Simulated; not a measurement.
# CH₆AlClSi: single points with varied inputs

Aim: run CH₆AlClSi under a spread of inputs, and see what each costs and gives.

The runs use an electronic-structure code, Gaussian basis; the settings change from run to run.

### 1 The molecule

The structure was relaxed beforehand with PBE0-D4 in a triple-zeta def2 set.

10 atoms, charge 0, spin multiplicity 1.

Atoms are counted from 1 here; the program's logs count them from 0.

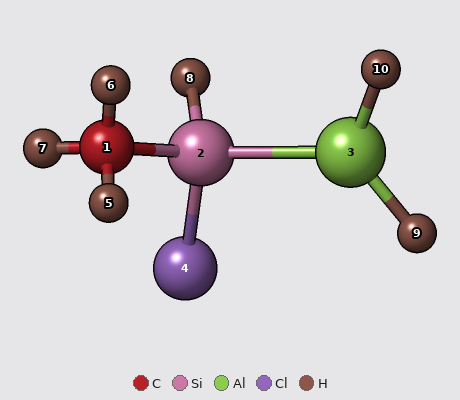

The structure; carbon red, silicon pink, aluminium green, chlorine purple, hydrogen brown; atoms are numbered from 1 in the order of the file.

### 2 B3LYP5/aug-cc-pVDZ

This run has relativity set to none.

in.yaml reads:

```yaml
crystal:
  periodic: [false, false, false]
  atoms:
    - {symbol: C, position_ang: [-1.011196, 1.258850, -0.006227]}
    - {symbol: Si, position_ang: [-0.338404, -0.416233, -0.505374]}
    - {symbol: Al, position_ang: [1.823142, -1.011048, 0.520931]}
    - {symbol: Cl, position_ang: [-1.753598, -1.852295, 0.015387]}
    - {symbol: H, position_ang: [-1.152775, 1.322977, 1.074389]}
    - {symbol: H, position_ang: [-0.316934, 2.047023, -0.311124]}
    - {symbol: H, position_ang: [-1.973480, 1.439583, -0.490313]}
    - {symbol: H, position_ang: [-0.256098, -0.460761, -1.995180]}
    - {symbol: H, position_ang: [1.968193, -2.284563, 1.456046]}
    - {symbol: H, position_ang: [3.094451, -0.094733, 0.244464]}
basis:
  gaussian: {orbitals: aug-cc-pVDZ}
hamiltonian: {xc: {name: B3LYP5}, pseudopotentials: {relativity: none}}
output: {forces: true}
```

On the command line:

```console
dft run in.yaml --threads 2 --pin off --events-out ev --progress --plain --max-ram 4352MiB
```

Log:

```text
Functional definition: B3LYP5
  name "B3LYP5"
  cite "Stephens, Devlin, Chabalowski & Frisch, J. Phys. Chem. 98, 11623 (1994) doi:10.1021/j100096a001"
  cite "Becke, Phys. Rev. A 38, 3098 (1988) doi:10.1103/PhysRevA.38.3098"
  cite "Lee, Yang & Parr, Phys. Rev. B 37, 785 (1988) doi:10.1103/PhysRevB.37.785"
  cite "Vosko, Wilk & Nusair, Can. J. Phys. 58, 1200 (1980) doi:10.1139/p80-159"
  parameter a0 = 0.2
  parameter ax = 0.72
  parameter ac = 0.81
  exchange = (1 - a0 - ax)*slater_x + ax*b88_x + a0*exact_x
  correlation = (1 - ac)*vwn5_c + ac*lyp_c
1557 factors; integrals over basis functions are off by at most 1.1e-3 eV
mean field evaluation 1: about -28121.3769 eV, gradient 5.6e1 eV
mean field evaluation 2: about -28114.4938 eV, gradient 6.9e1 eV
mean field evaluation 4: about -28129.1003 eV, gradient 3.0e0 eV
mean field evaluation 8: about -28129.1485 eV, gradient 1.9e-1 eV
mean field evaluation 16: about -28129.1486 eV, gradient 3.1e-5 eV
mean field -28129.14860733 eV, -1033.7271446975 hartree, gradient 3.1e-5 eV, S^2 0.000000; 0 other end points of the search recorded, 0 dependent functions left out
the calculation of the forces begins
reference -28129.14898788 eV, -1033.7271586826 hartree; 28, 28 occupied and 130, 130 virtual orbitals, 1557 factors
Total energy: -28129.14898788 eV, -1033.7271586826 hartree
Atom 0 at    -1.011196     1.258850    -0.006227 Å, force    -0.051924     0.112706     0.019578 eV/Å
Atom 1 at    -0.338404    -0.416233    -0.505374 Å, force     0.646958     0.225544    -0.193391 eV/Å
Atom 2 at     1.823142    -1.011048     0.520931 Å, force     0.071143    -0.021555     0.031715 eV/Å
Atom 3 at    -1.753598    -1.852295     0.015387 Å, force    -0.601187    -0.600163     0.196352 eV/Å
Atom 4 at    -1.152775     1.322977     1.074389 Å, force    -0.044684     0.042419     0.235052 eV/Å
Atom 5 at    -0.316934     2.047023    -0.311124 Å, force     0.134064     0.187333    -0.060390 eV/Å
Atom 6 at    -1.973480     1.439583    -0.490313 Å, force    -0.210439     0.071700    -0.088105 eV/Å
Atom 7 at    -0.256098    -0.460761    -1.995180 Å, force     0.001588    -0.008310    -0.155705 eV/Å
Atom 8 at     1.968193    -2.284563     1.456046 Å, force     0.011302    -0.038578     0.025464 eV/Å
Atom 9 at     3.094451    -0.094733     0.244464 Å, force     0.043176     0.028904    -0.010570 eV/Å
Dipole moment:     0.203580     0.348133    -0.015276 e Å
```

It took 7.5 s on 2 threads of Arm Neoverse V1, shared host.

Largest force 0.872 eV/Å, dipole 1.94 D.

### 3 wB97X-V/aug-cc-pVDZ

Changes to in.yaml since step 2:

```diff
@@ -15,3 +15,3 @@
   gaussian: {orbitals: aug-cc-pVDZ}
-hamiltonian: {xc: {name: B3LYP5}, pseudopotentials: {relativity: none}}
+hamiltonian: {xc: {name: wB97X-V}}
 output: {forces: true}
```

Launched as before.

Log:

```text
Functional definition: wB97X-V
  name "wB97X-V"
  cite "Mardirossian & Head-Gordon, Phys. Chem. Chem. Phys. 16, 9904 (2014) doi:10.1039/C3CP54374A"
  cite "Becke, J. Chem. Phys. 107, 8554 (1997) doi:10.1063/1.475007"
  cite "Vydrov & Van Voorhis, J. Chem. Phys. 133, 244103 (2010) doi:10.1063/1.3521275"
  parameter omega = 0.3/bohr
  parameter cx = 0.167
  parameter cx1 = 0.603
  parameter cx2 = 1.194
  parameter css0 = 0.556
  parameter css1 = -0.257
  parameter cos0 = 1.219
  parameter cos1 = -1.850
  parameter b = 6.0
  parameter c = 0.01
  exchange = spin_sum(e_x_unif_sr(omega)*poly(b97_u_x, 1 - cx, cx1, cx2)) + cx*exact_x_sr(omega) + exact_x_lr(omega)
  correlation = spin_sum(e_c_pw_same_spin*poly(b97_u_same, css0, css1))
      + integral(e_c_pw_opposite_spin*poly(b97_u_opposite, cos0, cos1)) + vv10(b, c)
1557 factors; integrals over basis functions are off by at most 1.1e-3 eV
662 factors; integrals over basis functions are off by at most 1.3e-5 eV
mean field evaluation 1: about -28125.3831 eV, gradient 3.7e1 eV
mean field evaluation 2: about -28127.1340 eV, gradient 2.6e1 eV
mean field evaluation 4: about -28128.8186 eV, gradient 7.2e-1 eV
mean field evaluation 8: about -28128.8429 eV, gradient 5.4e-2 eV
mean field evaluation 16: about -28128.8429 eV, gradient 9.3e-5 eV
mean field -28128.84292412 eV, -1033.7159110469 hartree, gradient 2.3e-5 eV, S^2 0.000000; 0 other end points of the search recorded, 0 dependent functions left out
the calculation of the forces begins
reference -28128.84291993 eV, -1033.7159108930 hartree; 28, 28 occupied and 130, 130 virtual orbitals, 1557 factors
Total energy: -28128.84291993 eV, -1033.7159108930 hartree
Atom 0 at    -1.011196     1.258850    -0.006227 Å, force    -0.016232    -0.025220    -0.008254 eV/Å
Atom 1 at    -0.338404    -0.416233    -0.505374 Å, force     0.511667     0.162402    -0.101689 eV/Å
Atom 2 at     1.823142    -1.011048     0.520931 Å, force    -0.008170    -0.006111     0.012142 eV/Å
Atom 3 at    -1.753598    -1.852295     0.015387 Å, force    -0.407803    -0.399019     0.146013 eV/Å
Atom 4 at    -1.152775     1.322977     1.074389 Å, force    -0.045567     0.034048     0.266650 eV/Å
Atom 5 at    -0.316934     2.047023    -0.311124 Å, force     0.156055     0.195880    -0.069436 eV/Å
Atom 6 at    -1.973480     1.439583    -0.490313 Å, force    -0.225362     0.063557    -0.100281 eV/Å
Atom 7 at    -0.256098    -0.460761    -1.995180 Å, force    -0.002499    -0.017042    -0.153698 eV/Å
Atom 8 at     1.968193    -2.284563     1.456046 Å, force    -0.001034    -0.048251     0.026842 eV/Å
Atom 9 at     3.094451    -0.094733     0.244464 Å, force     0.038946     0.039757    -0.018287 eV/Å
Dipole moment:     0.214916     0.356086    -0.017736 e Å
```

Run time: 19 s. Hardware: 2 threads of Arm Neoverse V1, shared host; peak memory 0.65 GiB.

Largest force 0.589 eV/Å, dipole 2.00 D.

### 4 wPBEh/x2c-TZVPPall

This run has finite nuclei, a point charge of 2.00 e beside it, the search for lower states set to light.

Changes to in.yaml since step 3:

```diff
@@ -14,4 +14,4 @@
 basis:
-  gaussian: {orbitals: aug-cc-pVDZ}
-hamiltonian: {xc: {name: wB97X-V}}
-output: {forces: true}
+  gaussian: {orbitals: x2c-TZVPPall, nuclear_model: gaussian, point_charges: [{charge: 2.00, position_ang: [7.385, -0.432, -0.168]}]}
+hamiltonian: {xc: {name: wPBEh}}
+scf: {lower_state_search: light}
```

Launched as before.

Log:

```text
Functional definition: wPBEh
  name "wPBEh"
  cite "Heyd, Scuseria & Ernzerhof, J. Chem. Phys. 118, 8207 (2003) doi:10.1063/1.1564060"
  cite "Krukau, Vydrov, Izmaylov & Scuseria, J. Chem. Phys. 125, 224106 (2006) doi:10.1063/1.2404663"
  cite "Heyd & Scuseria, J. Chem. Phys. 120, 7274 (2004) doi:10.1063/1.1668634"
  cite "Ernzerhof & Perdew, J. Chem. Phys. 109, 3313 (1998) doi:10.1063/1.476928"
  cite "Perdew, Burke & Ernzerhof, Phys. Rev. Lett. 77, 3865 (1996) doi:10.1103/PhysRevLett.77.3865"
  parent pbe
  parameter a = 0.25
  parameter omega = 0.11/bohr
  exchange = wpbe_x - a*pbe_x_sr(omega) + a*exact_x_sr(omega)
  correlation = pbe_c
1426 factors; their error is unknown
124 factors; integrals over basis functions are off by at most 9.1e-7 eV
mean field evaluation 1: about -28185.4945 eV, gradient 5.1e1 eV
mean field evaluation 2: about -28178.7138 eV, gradient 6.6e1 eV
mean field evaluation 4: about -28191.6540 eV, gradient 3.3e0 eV
mean field evaluation 8: about -28191.7431 eV, gradient 3.0e-1 eV
mean field evaluation 16: about -28191.7432 eV, gradient 2.9e-5 eV
mean field -28191.74324584 eV, -1036.0274552348 hartree, gradient 2.9e-5 eV, S^2 0.000000; 0 other end points of the search recorded, 0 dependent functions left out
reference -28191.74329631 eV, -1036.0274570896 hartree; 28, 28 occupied and 213, 213 virtual orbitals, 1426 factors
Total energy: -28191.74329631 eV, -1036.0274570896 hartree
Relativity: scalar
```

Run time: 5 s. Hardware: 2 threads of Arm Neoverse V1, shared host; peak memory 0.51 GiB.

### 5 r2SCAN0/6-31G

Set apart from the defaults: unrestricted orbitals, a grid of angular degree 47, D4 dispersion, high accuracy, the search for lower states set to light.

Changes to in.yaml since step 4:

```diff
@@ -14,4 +14,7 @@
 basis:
-  gaussian: {orbitals: x2c-TZVPPall, nuclear_model: gaussian, point_charges: [{charge: 2.00, position_ang: [7.385, -0.432, -0.168]}]}
-hamiltonian: {xc: {name: wPBEh}}
+  gaussian: {orbitals: 6-31G, final_grid: {core_spheres: 20, valence_spheres: 16, degree: 47}}
+magnetization: {spin_polarized: true, initial_magnetization: 0}
+hamiltonian: {xc: {name: r2SCAN0}, dispersion: d4}
+accuracy: high
 scf: {lower_state_search: light}
+output: {forces: true}
```

Same command.

Log:

```text
Functional definition: r2SCAN0
  name "r2SCAN0"
  cite "Bursch, Neugebauer, Ehlert & Grimme, J. Chem. Phys. 156, 134105 (2022) doi:10.1063/5.0086040"
  cite "Furness, Kaplan, Ning, Perdew & Sun, J. Phys. Chem. Lett. 11, 8208 (2020) doi:10.1021/acs.jpclett.0c02405"
  cite "Furness, Kaplan, Ning, Perdew & Sun, J. Phys. Chem. Lett. 11, 9248 (2020) doi:10.1021/acs.jpclett.0c03077"
  parent r2scan
  parameter a = 0.25
  parameter k0 = 0.174
  parameter k1 = 0.065
  parameter a1 = 4.9479
  exchange = (1 - a)*r2scan_x(k0 = k0, k1 = k1, a1 = a1) + a*exact_x
  correlation = r2scan_c
1506 factors; integrals over basis functions are off by at most 4.1e-9 eV
mean field evaluation 1: about -28123.0262 eV, gradient 2.5e1 eV
mean field evaluation 2: about -28122.7586 eV, gradient 2.4e1 eV
mean field evaluation 4: about -28126.0329 eV, gradient 5.8e-1 eV
mean field evaluation 8: about -28126.1841 eV, gradient 2.8e-2 eV
mean field evaluation 16: about -28126.1841 eV, gradient 3.7e-6 eV
mean field -28126.18408898 eV, -1033.6182006578 hartree, gradient 4.8e-8 eV, S^2 0.000000; 0 other end points of the search recorded, 0 dependent functions left out
the calculation of the forces begins
reference -28126.18409159 eV, -1033.6182007536 hartree; 28, 28 occupied and 32, 32 virtual orbitals, 1506 factors
Total energy: -28126.25076032 eV, -1033.6206507841 hartree
Atom 0 at    -1.011196     1.258850    -0.006227 Å, force    -0.215067     0.546331     0.155961 eV/Å
Atom 1 at    -0.338404    -0.416233    -0.505374 Å, force     1.706044     0.862947    -0.481590 eV/Å
Atom 2 at     1.823142    -1.011048     0.520931 Å, force    -0.103424     0.038881    -0.052713 eV/Å
Atom 3 at    -1.753598    -1.852295     0.015387 Å, force    -1.486453    -1.451626     0.518525 eV/Å
Atom 4 at    -1.152775     1.322977     1.074389 Å, force    -0.015559     0.025490    -0.071272 eV/Å
Atom 5 at    -0.316934     2.047023    -0.311124 Å, force    -0.062043    -0.032972     0.021140 eV/Å
Atom 6 at    -1.973480     1.439583    -0.490313 Å, force     0.048868     0.026029     0.053177 eV/Å
Atom 7 at    -0.256098    -0.460761    -1.995180 Å, force     0.000301     0.007793    -0.194479 eV/Å
Atom 8 at     1.968193    -2.284563     1.456046 Å, force    -0.000496    -0.141893     0.095750 eV/Å
Atom 9 at     3.094451    -0.094733     0.244464 Å, force     0.127829     0.119020    -0.044499 eV/Å
Dipole moment:     0.387086     0.494629    -0.042151 e Å
```

Run time: 10 s. Hardware: 2 threads of Arm Neoverse V1, shared host.

Largest force 2.141 eV/Å, dipole 3.02 D, ⟨S²⟩ 0.000.

### 6 PBEsol/6-31++G**

Options: charge +1, multiplicity 2, finite nuclei.

Changes to in.yaml since step 5:

```diff
@@ -14,7 +14,6 @@
 basis:
-  gaussian: {orbitals: 6-31G, final_grid: {core_spheres: 20, valence_spheres: 16, degree: 47}}
-magnetization: {spin_polarized: true, initial_magnetization: 0}
-hamiltonian: {xc: {name: r2SCAN0}, dispersion: d4}
-accuracy: high
-scf: {lower_state_search: light}
+  gaussian: {orbitals: "6-31++G**", nuclear_model: gaussian}
+total_charge: 1
+magnetization: {spin_polarized: true, initial_magnetization: 1}
+hamiltonian: {xc: {name: PBEsol}}
 output: {forces: true}
```

Launched as before.

Log:

```text
Functional definition: PBEsol
  name "PBEsol"
  cite "Perdew et al., Phys. Rev. Lett. 100, 136406 (2008) doi:10.1103/PhysRevLett.100.136406"
  cite "Perdew, Burke & Ernzerhof, Phys. Rev. Lett. 77, 3865 (1996) doi:10.1103/PhysRevLett.77.3865"
  parent pbesol
  exchange = pbesol_x
  correlation = pbesol_c
1270 factors; their error is unknown
mean field evaluation 1: about -28039.1736 eV, gradient 5.6e1 eV
mean field evaluation 2: about -27902.1016 eV, gradient 1.1e2 eV
mean field evaluation 4: about -28053.5474 eV, gradient 1.6e1 eV
mean field evaluation 8: about -28056.4564 eV, gradient 7.4e-1 eV
mean field evaluation 16: about -28056.3928 eV, gradient 1.9e-3 eV
mean field evaluation 32: about -28055.6551 eV, gradient 1.7e0 eV
mean field -28056.39283110 eV, -1031.0534192367 hartree, gradient 7.4e-6 eV, S^2 0.751288; 3 other end points of the search recorded, 0 dependent functions left out
the calculation of the forces begins
reference -28056.39293251 eV, -1031.0534229636 hartree; 28, 27 occupied and 96, 97 virtual orbitals, 1270 factors
Total energy: -28056.39293251 eV, -1031.0534229636 hartree
Atom 0 at    -1.011196     1.258850    -0.006227 Å, force     0.844276    -0.168855     0.586097 eV/Å
Atom 1 at    -0.338404    -0.416233    -0.505374 Å, force    -2.486483     0.470819    -0.717963 eV/Å
Atom 2 at     1.823142    -1.011048     0.520931 Å, force     1.402158    -0.545510     0.727541 eV/Å
Atom 3 at    -1.753598    -1.852295     0.015387 Å, force     0.639557     0.133604     0.013089 eV/Å
Atom 4 at    -1.152775     1.322977     1.074389 Å, force    -0.131602     0.152816     0.420309 eV/Å
Atom 5 at    -0.316934     2.047023    -0.311124 Å, force     0.278745     0.291591    -0.113645 eV/Å
Atom 6 at    -1.973480     1.439583    -0.490313 Å, force    -0.444490    -0.240051    -0.366065 eV/Å
Atom 7 at    -0.256098    -0.460761    -1.995180 Å, force     0.529982    -0.337234    -0.214731 eV/Å
Atom 8 at     1.968193    -2.284563     1.456046 Å, force    -0.446385    -0.195138     0.016429 eV/Å
Atom 9 at     3.094451    -0.094733     0.244464 Å, force    -0.185758     0.437958    -0.351062 eV/Å
Dipole moment:     0.705466     0.386732     0.011274 e Å
```

Run time: 7 s. Hardware: 2 threads of Arm Neoverse V1, shared host.

Largest force 2.631 eV/Å, ⟨S²⟩ 0.751.

[end of part 1 of 2]
